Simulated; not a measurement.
# BSiH5 (singlet): PBE0, B3LYP over a scan of the distance B1–H4 along a hydrogen transfer, cc-pVDZ

Aim: run BSiH5 (singlet) with these functionals over a scan of the distance B1–H4 along a hydrogen transfer, and hold them against the top wave-function level at the same points.

Program: an electronic-structure code, Gaussian basis. Level of theory: cc-pVDZ, all electrons in the functionals. These are calculated values, not measurements.

Plan: PBE0, B3LYP, at 1.110 Å; 1.194 Å; 1.296 Å; 1.398 Å; 1.501 Å; 1.603 Å; 1.705 Å; 1.808 Å; 1.910 Å.

6 further runs of the same task are left out: 1 for a mislabelled method, 4 that didn't finish, 1 set aside as unsound or not needed.

## (1) The system

The geometry derives from fragments relaxed apart (PBE0/def2-TZVP) and kept rigid, so it is no stationary point. A hydrogen atom is moved between rigid fragments.

7 atoms, charge 0, spin multiplicity 1.

Atoms are counted from 1 here; the program's logs count them from 0.

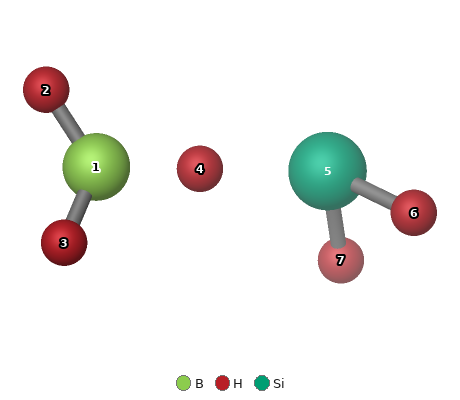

The geometry (boron green, hydrogen red, silicon teal); atoms are numbered from 1 in the order of the file.

No dispersion term is added. B3LYP takes the VWN-RPA correlation.

The geometry shown and the zero of energy belong to the point 1.501 Å. The yardstick, RCCSDT(Q), and other wave-function levels (R restricted, U unrestricted, valence and pair active spaces) come from earlier runs.

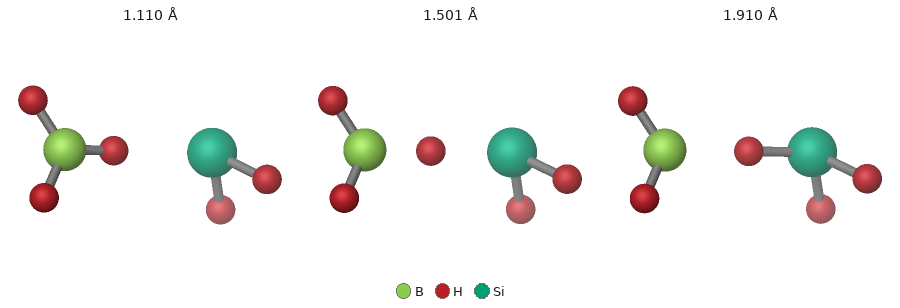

Three points of the scan; sticks are drawn by distance.

## (2) PBE0, 1.110 Å

The input, in.yaml:

```yaml
crystal:
  periodic: [false, false, false]
  atoms:
    - {symbol: B, position_ang: [-2.321311, 0.040114, 0.000000]}
    - {symbol: H, position_ang: [-2.918044, 1.073685, 0.000000]}
    - {symbol: H, position_ang: [-2.918044, -0.993457, 0.000000]}
    - {symbol: H, position_ang: [-1.211311, 0.040114, 0.000000]}
    - {symbol: Si, position_ang: [1.028689, 0.040114, 0.000000]}
    - {symbol: H, position_ang: [1.640870, -0.834170, 1.090012]}
    - {symbol: H, position_ang: [1.640870, -0.834170, -1.090012]}
basis:
  gaussian: {orbitals: cc-pVDZ}
magnetization: {spin_polarized: true, initial_magnetization: 0}
hamiltonian: {xc: {name: PBE0}}
output: {forces: true, orbitals: {seedname: orbitals}}
```

Run with:

```console
> dft run in.yaml --threads 1 --pin off --events-out ev --progress --plain --max-ram 2393MiB
```

The log of the run (excerpt; [...] marks lines left out):

```text
Functional definition: PBE0
  name "PBE0"
  cite "Adamo & Barone, J. Chem. Phys. 110, 6158 (1999) doi:10.1063/1.478522"
  cite "Perdew, Burke & Ernzerhof, Phys. Rev. Lett. 77, 3865 (1996) doi:10.1103/PhysRevLett.77.3865"
  parent pbe
[...]
530 factors; integrals over basis functions are off by at most 1.1e-3 eV
[...]
mean field -8626.63002794 eV, -317.0228061869 hartree, gradient 8.8e-6 eV, S^2 0.000000; 1 other end points of the search recorded, 0 dependent functions left out
[...]
reference -8626.63005563 eV, -317.0228072047 hartree; 12, 12 occupied and 45, 45 virtual orbitals, 530 factors
Total energy: -8626.63005563 eV, -317.0228072047 hartree
Atom 0 at    -2.321311     0.040114     0.000000 Å, force    -3.176660    -0.234068    -0.000000 eV/Å
Atom 1 at    -2.918044     1.073685     0.000000 Å, force    -0.048445     0.268599     0.000000 eV/Å
Atom 2 at    -2.918044    -0.993457     0.000000 Å, force    -0.173420    -0.255560    -0.000000 eV/Å
Atom 3 at    -1.211311     0.040114     0.000000 Å, force     2.973854    -0.007817     0.000000 eV/Å
Atom 4 at     1.028689     0.040114     0.000000 Å, force     0.667800     0.896032     0.000000 eV/Å
Atom 5 at     1.640870    -0.834170     1.090012 Å, force    -0.121564    -0.333594     0.209074 eV/Å
Atom 6 at     1.640870    -0.834170    -1.090012 Å, force    -0.121564    -0.333594    -0.209074 eV/Å
Dipole moment:    -0.174942    -0.051413     0.000000 e Å
```

Wall time 3.2 s (1 thread of Arm Neoverse V1, shared host).

From the report: ⟨S²⟩ of the determinant 0.000 (pure singlet: 0.00).

## (3) PBE0, 1.194 Å

The input, in.yaml:

```yaml
crystal:
  periodic: [false, false, false]
  atoms:
    - {symbol: B, position_ang: [-2.323226, 0.040114, 0.000000]}
    - {symbol: H, position_ang: [-2.919959, 1.073685, 0.000000]}
    - {symbol: H, position_ang: [-2.919959, -0.993457, 0.000000]}
    - {symbol: H, position_ang: [-1.129760, 0.040114, 0.000000]}
    - {symbol: Si, position_ang: [1.026774, 0.040114, 0.000000]}
    - {symbol: H, position_ang: [1.638955, -0.834170, 1.090012]}
    - {symbol: H, position_ang: [1.638955, -0.834170, -1.090012]}
basis:
  gaussian: {orbitals: cc-pVDZ}
magnetization: {spin_polarized: true, initial_magnetization: 0}
hamiltonian: {xc: {name: PBE0}}
output: {forces: true, orbitals: {seedname: orbitals}}
```

The command is unchanged.

The log of the run (excerpt; [...] marks lines left out):

```text
Functional definition: PBE0
  name "PBE0"
  cite "Adamo & Barone, J. Chem. Phys. 110, 6158 (1999) doi:10.1063/1.478522"
  cite "Perdew, Burke & Ernzerhof, Phys. Rev. Lett. 77, 3865 (1996) doi:10.1103/PhysRevLett.77.3865"
  parent pbe
[...]
530 factors; integrals over basis functions are off by at most 1.2e-3 eV
[...]
mean field -8626.76711465 eV, -317.0278440307 hartree, gradient 2.4e-6 eV, S^2 0.000000; 1 other end points of the search recorded, 0 dependent functions left out
[...]
reference -8626.76714228 eV, -317.0278450460 hartree; 12, 12 occupied and 45, 45 virtual orbitals, 530 factors
Total energy: -8626.76714228 eV, -317.0278450460 hartree
Atom 0 at    -2.323226     0.040114     0.000000 Å, force    -0.802050    -0.275718     0.000000 eV/Å
Atom 1 at    -2.919959     1.073685     0.000000 Å, force     0.013205     0.299022     0.000000 eV/Å
Atom 2 at    -2.919959    -0.993457     0.000000 Å, force    -0.126568    -0.274328    -0.000000 eV/Å
Atom 3 at    -1.129760     0.040114     0.000000 Å, force     0.491920    -0.015481    -0.000000 eV/Å
Atom 4 at     1.026774     0.040114     0.000000 Å, force     0.751268     0.966540     0.000000 eV/Å
Atom 5 at     1.638955    -0.834170     1.090012 Å, force    -0.163888    -0.350017     0.216719 eV/Å
Atom 6 at     1.638955    -0.834170    -1.090012 Å, force    -0.163888    -0.350017    -0.216719 eV/Å
Dipole moment:    -0.231495    -0.052176    -0.000000 e Å
```

Run time: 3.1 s. Hardware: 1 thread of Arm Neoverse V1, shared host.

From the report: ⟨S²⟩ of the determinant 0.000 (pure singlet: 0.00).

## (4) PBE0, 1.296 Å

The input, in.yaml:

```yaml
crystal:
  periodic: [false, false, false]
  atoms:
    - {symbol: B, position_ang: [-2.325578, 0.040114, 0.000000]}
    - {symbol: H, position_ang: [-2.922311, 1.073685, 0.000000]}
    - {symbol: H, position_ang: [-2.922311, -0.993457, 0.000000]}
    - {symbol: H, position_ang: [-1.029578, 0.040114, 0.000000]}
    - {symbol: Si, position_ang: [1.024422, 0.040114, 0.000000]}
    - {symbol: H, position_ang: [1.636603, -0.834170, 1.090012]}
    - {symbol: H, position_ang: [1.636602, -0.834170, -1.090012]}
basis:
  gaussian: {orbitals: cc-pVDZ}
magnetization: {spin_polarized: true, initial_magnetization: 0}
hamiltonian: {xc: {name: PBE0}}
output: {forces: true, orbitals: {seedname: orbitals}}
```

The command is unchanged.

The log of the run (excerpt; [...] marks lines left out):

```text
Functional definition: PBE0
  name "PBE0"
  cite "Adamo & Barone, J. Chem. Phys. 110, 6158 (1999) doi:10.1063/1.478522"
  cite "Perdew, Burke & Ernzerhof, Phys. Rev. Lett. 77, 3865 (1996) doi:10.1103/PhysRevLett.77.3865"
  parent pbe
[...]
530 factors; integrals over basis functions are off by at most 1.3e-3 eV
[...]
mean field -8626.71453972 eV, -317.0259119377 hartree, gradient 2.9e-6 eV, S^2 0.000000; 1 other end points of the search recorded, 0 dependent functions left out
[...]
reference -8626.71456725 eV, -317.0259129493 hartree; 12, 12 occupied and 45, 45 virtual orbitals, 530 factors
Total energy: -8626.71456725 eV, -317.0259129493 hartree
Atom 0 at    -2.325578     0.040114     0.000000 Å, force     0.900413    -0.334532     0.000000 eV/Å
Atom 1 at    -2.922311     1.073685     0.000000 Å, force     0.094278     0.338040    -0.000000 eV/Å
Atom 2 at    -2.922311    -0.993457     0.000000 Å, force    -0.065449    -0.297674     0.000000 eV/Å
Atom 3 at    -1.029578     0.040114     0.000000 Å, force    -1.333111    -0.014600    -0.000000 eV/Å
Atom 4 at     1.024422     0.040114     0.000000 Å, force     0.843624     1.030443    -0.000000 eV/Å
Atom 5 at     1.636603    -0.834170     1.090012 Å, force    -0.219878    -0.360838     0.226397 eV/Å
Atom 6 at     1.636602    -0.834170    -1.090012 Å, force    -0.219878    -0.360838    -0.226397 eV/Å
Dipole moment:    -0.303490    -0.051256    -0.000000 e Å
```

Run time: 3.2 s. Hardware: 1 thread of Arm Neoverse V1, shared host.

From the report: ⟨S²⟩ of the determinant 0.000 (pure singlet: 0.00).

## (5) PBE0, 1.398 Å

The input, in.yaml:

```yaml
crystal:
  periodic: [false, false, false]
  atoms:
    - {symbol: B, position_ang: [-2.327918, 0.040114, 0.000000]}
    - {symbol: H, position_ang: [-2.924651, 1.073685, 0.000000]}
    - {symbol: H, position_ang: [-2.924651, -0.993457, 0.000000]}
    - {symbol: H, position_ang: [-0.929918, 0.040114, 0.000000]}
    - {symbol: Si, position_ang: [1.022082, 0.040114, 0.000000]}
    - {symbol: H, position_ang: [1.634263, -0.834170, 1.090012]}
    - {symbol: H, position_ang: [1.634262, -0.834170, -1.090012]}
basis:
  gaussian: {orbitals: cc-pVDZ}
magnetization: {spin_polarized: true, initial_magnetization: 0}
hamiltonian: {xc: {name: PBE0}}
output: {forces: true, orbitals: {seedname: orbitals}}
```

Launched as before.

The log of the run (excerpt; [...] marks lines left out):

```text
Functional definition: PBE0
  name "PBE0"
  cite "Adamo & Barone, J. Chem. Phys. 110, 6158 (1999) doi:10.1063/1.478522"
  cite "Perdew, Burke & Ernzerhof, Phys. Rev. Lett. 77, 3865 (1996) doi:10.1103/PhysRevLett.77.3865"
  parent pbe
[...]
530 factors; integrals over basis functions are off by at most 1.4e-3 eV
[...]
mean field -8626.52538417 eV, -317.0189605993 hartree, gradient 1.1e-5 eV, S^2 0.000000; 1 other end points of the search recorded, 0 dependent functions left out
[...]
reference -8626.52541157 eV, -317.0189616062 hartree; 12, 12 occupied and 45, 45 virtual orbitals, 530 factors
Total energy: -8626.52541157 eV, -317.0189616062 hartree
Atom 0 at    -2.327918     0.040114     0.000000 Å, force     1.713022    -0.401359     0.000000 eV/Å
Atom 1 at    -2.924651     1.073685     0.000000 Å, force     0.175069     0.379449     0.000000 eV/Å
Atom 2 at    -2.924651    -0.993457     0.000000 Å, force    -0.006434    -0.322134    -0.000000 eV/Å
Atom 3 at    -0.929918     0.040114     0.000000 Å, force    -2.259543     0.006580    -0.000000 eV/Å
Atom 4 at     1.022082     0.040114     0.000000 Å, force     0.929710     1.048777     0.000000 eV/Å
Atom 5 at     1.634263    -0.834170     1.090012 Å, force    -0.275912    -0.355657     0.235512 eV/Å
Atom 6 at     1.634262    -0.834170    -1.090012 Å, force    -0.275912    -0.355657    -0.235512 eV/Å
Dipole moment:    -0.372391    -0.047040     0.000000 e Å
```

Wall time 3.2 s (1 thread of Arm Neoverse V1, shared host).

From the report: ⟨S²⟩ of the determinant 0.000 (pure singlet: 0.00).

## (6) PBE0, 1.501 Å

The input, in.yaml:

```yaml
crystal:
  periodic: [false, false, false]
  atoms:
    - {symbol: B, position_ang: [-2.330281, 0.040114, 0.000000]}
    - {symbol: H, position_ang: [-2.927014, 1.073685, 0.000000]}
    - {symbol: H, position_ang: [-2.927014, -0.993457, 0.000000]}
    - {symbol: H, position_ang: [-0.829281, 0.040114, 0.000000]}
    - {symbol: Si, position_ang: [1.019719, 0.040114, 0.000000]}
    - {symbol: H, position_ang: [1.631900, -0.834170, 1.090012]}
    - {symbol: H, position_ang: [1.631900, -0.834170, -1.090012]}
basis:
  gaussian: {orbitals: cc-pVDZ}
magnetization: {spin_polarized: true, initial_magnetization: 0}
hamiltonian: {xc: {name: PBE0}}
output: {forces: true, orbitals: {seedname: orbitals}}
```

Same command.

The log of the run (excerpt; [...] marks lines left out):

```text
Functional definition: PBE0
  name "PBE0"
  cite "Adamo & Barone, J. Chem. Phys. 110, 6158 (1999) doi:10.1063/1.478522"
  cite "Perdew, Burke & Ernzerhof, Phys. Rev. Lett. 77, 3865 (1996) doi:10.1103/PhysRevLett.77.3865"
  parent pbe
[...]
532 factors; integrals over basis functions are off by at most 1.4e-3 eV
[...]
mean field -8626.26935411 eV, -317.0095516680 hartree, gradient 3.8e-6 eV, S^2 0.000000; 2 other end points of the search recorded, 0 dependent functions left out
[...]
reference -8626.26938136 eV, -317.0095526698 hartree; 12, 12 occupied and 45, 45 virtual orbitals, 532 factors
Total energy: -8626.26938136 eV, -317.0095526698 hartree
Atom 0 at    -2.330281     0.040114     0.000000 Å, force     1.965500    -0.475998    -0.000000 eV/Å
Atom 1 at    -2.927014     1.073685     0.000000 Å, force     0.250533     0.423672     0.000000 eV/Å
Atom 2 at    -2.927014    -0.993457     0.000000 Å, force     0.045603    -0.348042    -0.000000 eV/Å
Atom 3 at    -0.829281     0.040114     0.000000 Å, force    -2.644498     0.059123     0.000000 eV/Å
Atom 4 at     1.019719     0.040114     0.000000 Å, force     1.037619     0.998785     0.000000 eV/Å
Atom 5 at     1.631900    -0.834170     1.090012 Å, force    -0.327379    -0.328769     0.243394 eV/Å
Atom 6 at     1.631900    -0.834170    -1.090012 Å, force    -0.327379    -0.328769    -0.243394 eV/Å
Dipole moment:    -0.432470    -0.038035    -0.000000 e Å
```

Wall time 3.4 s (1 thread of Arm Neoverse V1, shared host).

From the report: ⟨S²⟩ of the determinant 0.000 (pure singlet: 0.00).

Orbitals, density, ELF and potential are computed afterwards from the orbital file.

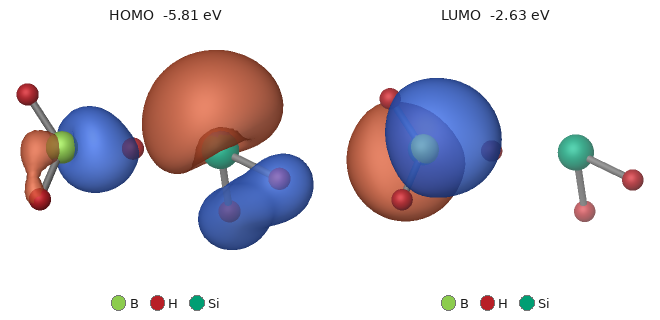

Frontier orbitals at PBE0/cc-pVDZ (alpha spin); each surface holds 70 % of the orbital's density, blue and red mark the sign.

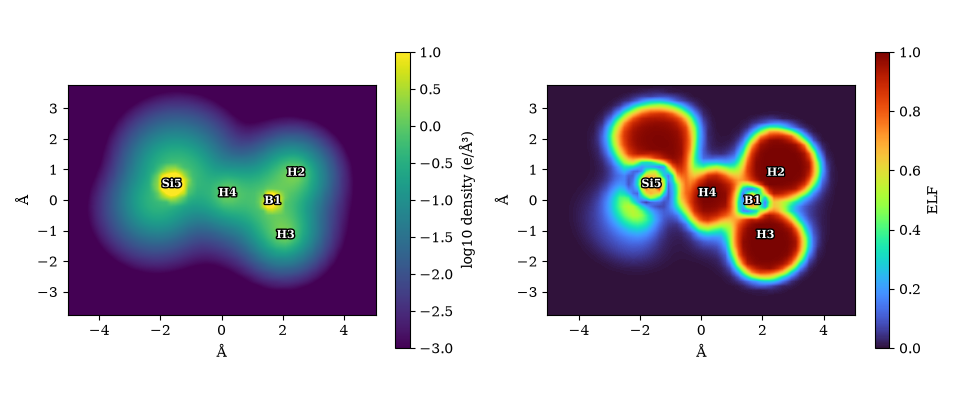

Density (left) and ELF (right) in a plane through or near 5 of the atoms.

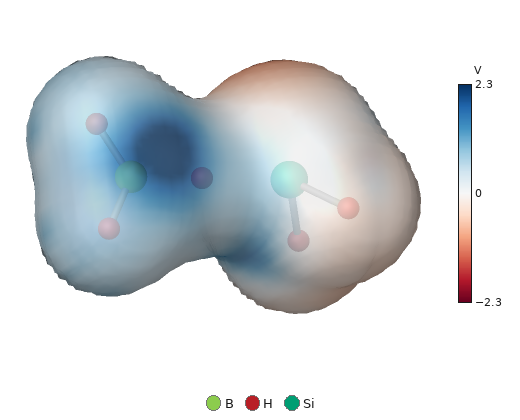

The potential that a unit positive charge feels on the 0.002 e/bohr³ surface, from -0.95 V near Si5 to 2.30 V near B1.

## (7) PBE0, 1.603 Å

The input, in.yaml:

```yaml
crystal:
  periodic: [false, false, false]
  atoms:
    - {symbol: B, position_ang: [-2.332621, 0.040114, 0.000000]}
    - {symbol: H, position_ang: [-2.929354, 1.073685, 0.000000]}
    - {symbol: H, position_ang: [-2.929354, -0.993457, 0.000000]}
    - {symbol: H, position_ang: [-0.729621, 0.040114, 0.000000]}
    - {symbol: Si, position_ang: [1.017379, 0.040114, 0.000000]}
    - {symbol: H, position_ang: [1.629560, -0.834170, 1.090012]}
    - {symbol: H, position_ang: [1.629560, -0.834170, -1.090012]}
basis:
  gaussian: {orbitals: cc-pVDZ}
magnetization: {spin_polarized: true, initial_magnetization: 0}
hamiltonian: {xc: {name: PBE0}}
output: {forces: true, orbitals: {seedname: orbitals}}
```

The command is unchanged.

The log of the run (excerpt; [...] marks lines left out):

```text
Functional definition: PBE0
  name "PBE0"
  cite "Adamo & Barone, J. Chem. Phys. 110, 6158 (1999) doi:10.1063/1.478522"
  cite "Perdew, Burke & Ernzerhof, Phys. Rev. Lett. 77, 3865 (1996) doi:10.1103/PhysRevLett.77.3865"
  parent pbe
[...]
530 factors; integrals over basis functions are off by at most 1.5e-3 eV
[...]
mean field -8625.99646774 eV, -316.9995232790 hartree, gradient 1.4e-5 eV, S^2 0.114775; 5 other end points of the search recorded, 0 dependent functions left out
[...]
reference -8625.99649504 eV, -316.9995242822 hartree; 12, 12 occupied and 45, 45 virtual orbitals, 530 factors
Total energy: -8625.99649504 eV, -316.9995242822 hartree
Atom 0 at    -2.332621     0.040114     0.000000 Å, force     1.763303    -0.516734    -0.000000 eV/Å
Atom 1 at    -2.929354     1.073685     0.000000 Å, force     0.295682     0.464845    -0.000000 eV/Å
Atom 2 at    -2.929354    -0.993457     0.000000 Å, force     0.083709    -0.376367     0.000000 eV/Å
Atom 3 at    -0.729621     0.040114     0.000000 Å, force    -2.587981     0.139433     0.000000 eV/Å
Atom 4 at     1.017379     0.040114     0.000000 Å, force     1.184957     0.733952     0.000000 eV/Å
Atom 5 at     1.629560    -0.834170     1.090012 Å, force    -0.369835    -0.222565     0.258926 eV/Å
Atom 6 at     1.629560    -0.834170    -1.090012 Å, force    -0.369835    -0.222565    -0.258926 eV/Å
Dipole moment:    -0.464284    -0.016042     0.000000 e Å
```

Run time: 5.5 s. Hardware: 1 thread of Arm Neoverse V1, shared host.

From the report: ⟨S²⟩ of the determinant 0.115 (pure singlet: 0.00).

From 1.501 Å: +6.3 kcal/mol.

Orbitals, density, ELF and potential are computed afterwards from the orbital file.

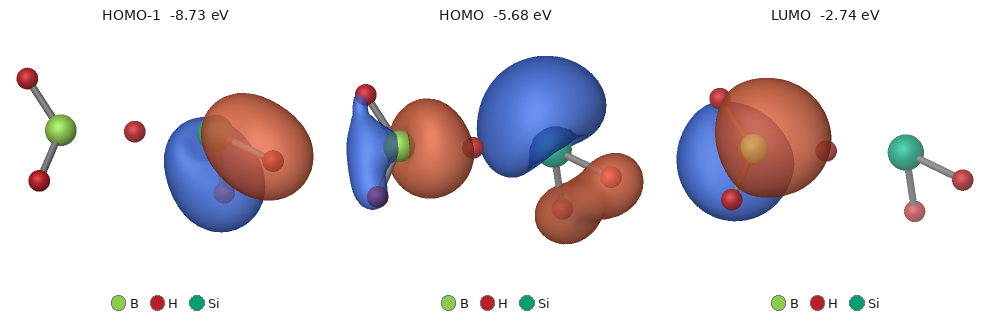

Frontier orbitals at PBE0/cc-pVDZ (alpha spin); each surface holds 70 % of the orbital's density, blue and red mark the sign.

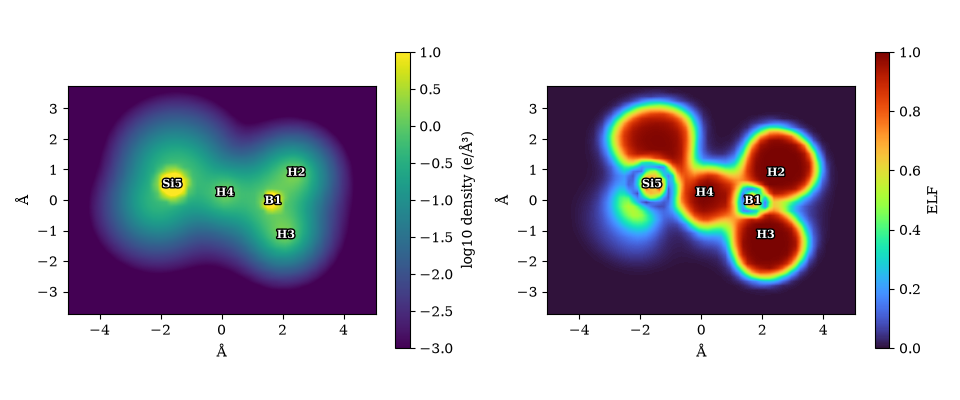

Density (left) and ELF (right) in a plane through or near 5 of the atoms.

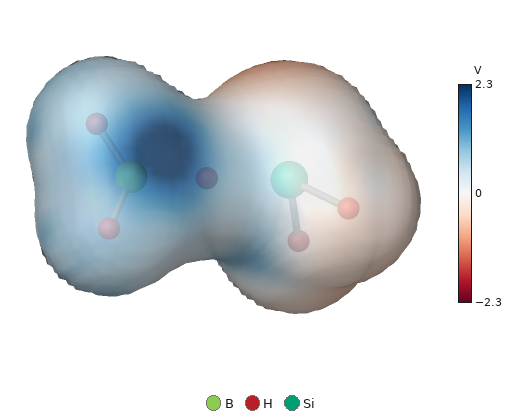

The potential that a unit positive charge feels on the 0.002 e/bohr³ surface, from -0.85 V near Si5 to 2.30 V near B1.

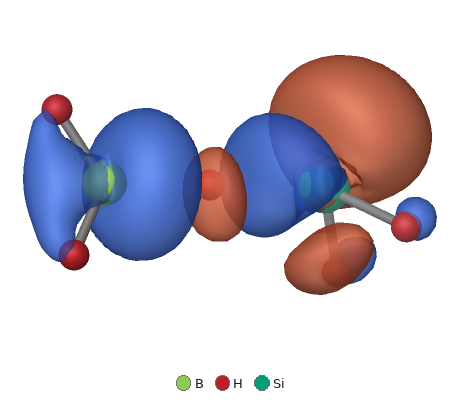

Spin density at ±0.01 e/Å³ (alpha excess blue, beta excess red).

## (8) PBE0, 1.705 Å

The input, in.yaml:

```yaml
crystal:
  periodic: [false, false, false]
  atoms:
    - {symbol: B, position_ang: [-2.334961, 0.040114, 0.000000]}
    - {symbol: H, position_ang: [-2.931694, 1.073685, 0.000000]}
    - {symbol: H, position_ang: [-2.931694, -0.993457, 0.000000]}
    - {symbol: H, position_ang: [-0.629961, 0.040114, 0.000000]}
    - {symbol: Si, position_ang: [1.015039, 0.040114, 0.000000]}
    - {symbol: H, position_ang: [1.627220, -0.834170, 1.090012]}
    - {symbol: H, position_ang: [1.627220, -0.834170, -1.090012]}
basis:
  gaussian: {orbitals: cc-pVDZ}
magnetization: {spin_polarized: true, initial_magnetization: 0}
hamiltonian: {xc: {name: PBE0}}
output: {orbitals: {seedname: orbitals}}
```

Same command.

The log of the run (excerpt; [...] marks lines left out):

```text
Functional definition: PBE0
  name "PBE0"
  cite "Adamo & Barone, J. Chem. Phys. 110, 6158 (1999) doi:10.1063/1.478522"
  cite "Perdew, Burke & Ernzerhof, Phys. Rev. Lett. 77, 3865 (1996) doi:10.1103/PhysRevLett.77.3865"
  parent pbe
[...]
531 factors; integrals over basis functions are off by at most 1.8e-3 eV
[...]
mean field -8625.75489480 eV, -316.9906456373 hartree, gradient 4.0e-5 eV, S^2 0.365153; 4 other end points of the search recorded, 0 dependent functions left out
reference -8625.75492232 eV, -316.9906466487 hartree; 12, 12 occupied and 45, 45 virtual orbitals, 531 factors
Total energy: -8625.75492232 eV, -316.9906466487 hartree
```

Run time: 3.8 s. Hardware: 1 thread of Arm Neoverse V1, shared host.

From the report: ⟨S²⟩ of the determinant 0.365 (pure singlet: 0.00).

From 1.501 Å: +11.9 kcal/mol.

[end of part 1 of 2]
